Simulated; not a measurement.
# Ca (P6_3/mmc, 2 atoms in the cell): heat capacity C_V against temperature, fitted and tested on a withheld row

This is not the structure that Ca takes at ambient pressure and room temperature (fcc); it is a model or a phase of other conditions.

The database entry behind the starting cell lists a temperature of 723 K, so it need not match the best structure at ambient conditions.

System: Ca (P6_3/mmc, 2 atoms in the cell), 2 Ca in the cell. Cell as run: a = 3.848, b = 3.848, c = 6.355 Å, angles 90.0, 90.0, 120.0°, 2 atoms. From the study “Lattice dynamics of Ca (P6_3/mmc, 2 atoms in the cell)”.

Method: DFT PBEsol, scalar-relativistic, plane waves, PAW; PAW set soft_1. Settings shared by all rows: cutoff 420 eV, 12×12×8 k-mesh, 3×3×2 q-mesh, Methfessel-Paxton occupations, smearing width 0.2 eV, PAW set soft 1. These are harmonic frequencies at zero temperature: anharmonic shifts, linewidths and thermal expansion are left out.

Harmonic thermodynamic functions per atom, from the density of states. Interpolated from a 3×3×2 q mesh.

The table, with one value held back:

| temperature (K) | heat capacity C_V (J/mol-atom/K) |
| --- | --- |
| 0 | 0.00 |
| 50 | 11.38 |
| 100 | 19.89 |
| 200 | 23.51 |
| 300 | 24.29 |
| 400 | 24.57 |
| 500 | 24.70 |
| 600 | 24.78 |
| 700 | 24.82 |
| 800 | 24.85 |
| 900 | 24.87 |
| 1000 | ? |

**Question.** Choose a law, fit it, and give the withheld heat capacity C_V (temperature = 1000 K).

**Law.** At high temperature the harmonic heat capacity approaches 3R as C_V = 3R (1 − Θ²/20T² + b/T⁴), a parabola in 1/T², with Θ the second-moment Debye temperature. Only rows above 0.85 × 3R are used. In symbols, C_V = c0 + c1 w + c2 w², w = 10⁴/T², with heat capacity C_V in J/mol-atom/K.

**Fit.** Least squares on 8 rows gives c0 = 24.9434, c1 = -6.0292 and c2 = 1.1859.

| temperature (K) | w | computed | fit | computed − fit |
| --- | --- | --- | --- | --- |
| 200 | 0.25 | 23.51 | 23.510 | 0.000 |
| 300 | 0.11111 | 24.29 | 24.288 | 0.002 |
| 400 | 0.0625 | 24.57 | 24.571 | -0.001 |
| 500 | 0.04 | 24.70 | 24.704 | -0.004 |
| 600 | 0.027778 | 24.78 | 24.777 | 0.003 |
| 700 | 0.020408 | 24.82 | 24.821 | -0.001 |
| 800 | 0.015625 | 24.85 | 24.849 | 0.001 |
| 900 | 0.012346 | 24.87 | 24.869 | 0.001 |

The intercept, 24.94, stands against 3R = 24.94 J/(mol K). From the linear term, Θ = √(−20 × 10⁴ c1 / c0) = 220 K.

**Prediction.** At temperature = 1000 K, w = 0.01, so the law predicts 24.883 J/mol-atom/K. The computed value is 24.88 J/mol-atom/K, within one unit of its last digit of the prediction. The row lies beyond the fitted rows, so this is an extrapolation. The miss is of the size of the rounding of the printed values.

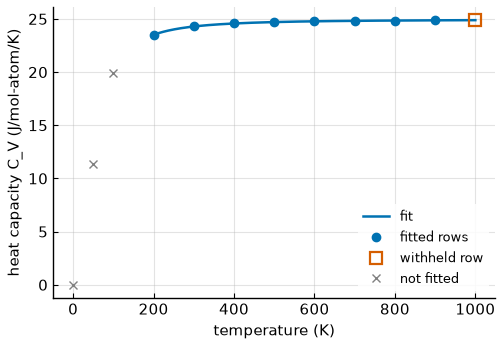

The rows, the fitted law and the withheld row.

The run (DFPT phonons, PBEsol, Ca, 2 atoms, k-mesh 12×12×8, cutoff 420 eV, q-mesh 3×3×2) took 1.7 min on 4 threads of Arm Neoverse V2, shared host.

[Hosts, paths, dates, database ids (printed as entryN), source tags and the programs' standing remarks are cut or masked in the printed files.]
